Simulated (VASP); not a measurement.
# Neighbours in Cu₃SbS₄, shell by shell

Cu₃SbS₄ in the tetragonal space group I4̄2m, with a = 5.281 Å and c = 10.544 Å. The picture shows the structure after relaxing cell and atoms with LDA in VASP.

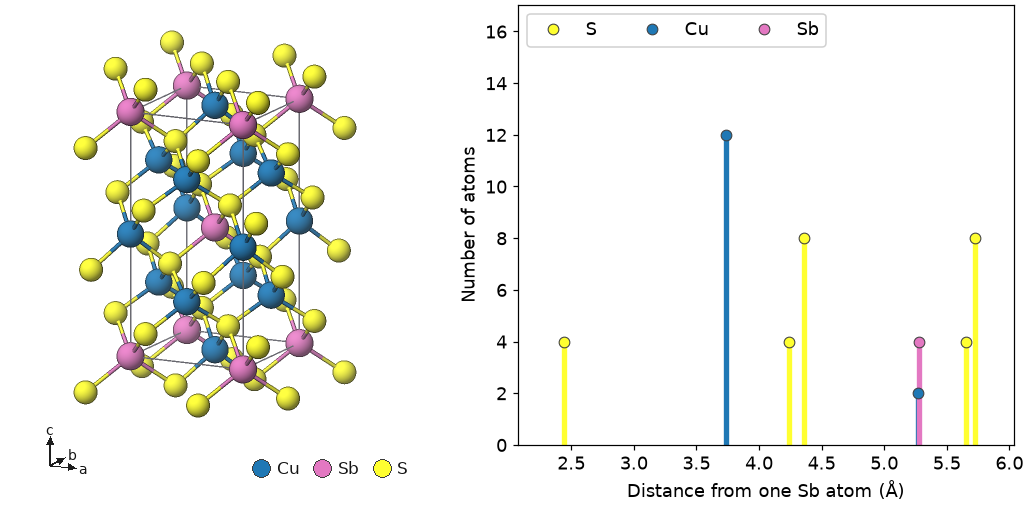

Counting outward from one Sb, the atoms come in shells: 4 S at 2.44 Å, 12 Cu at 3.73 Å, 4 S at 4.24 Å and 8 S at 4.36 Å. A pair distribution function has its peaks at these distances, each broadened by the atoms' motion. The nearest other Sb atoms lie 5.28 Å away, 2.17 times as far as the first shell.

| distance (Å) | element | atoms |
| --- | --- | --- |
| 2.438 | S | 4 |
| 3.732 | Cu | 12 |
| 4.238 | S | 4 |
| 4.356 | S | 8 |
| 5.272 | Cu | 2 |
| 5.281 | Sb | 4 |
| 5.657 | S | 4 |
| 5.729 | S | 8 |

The run (VASP, cell relaxation, LDA, Cu3SbS4, 8 atoms, k-mesh 6×6×6, cutoff 450 eV) took 3 min on 8 MPI ranks of Intel Xeon Platinum 8488C (Sapphire Rapids), shared host.
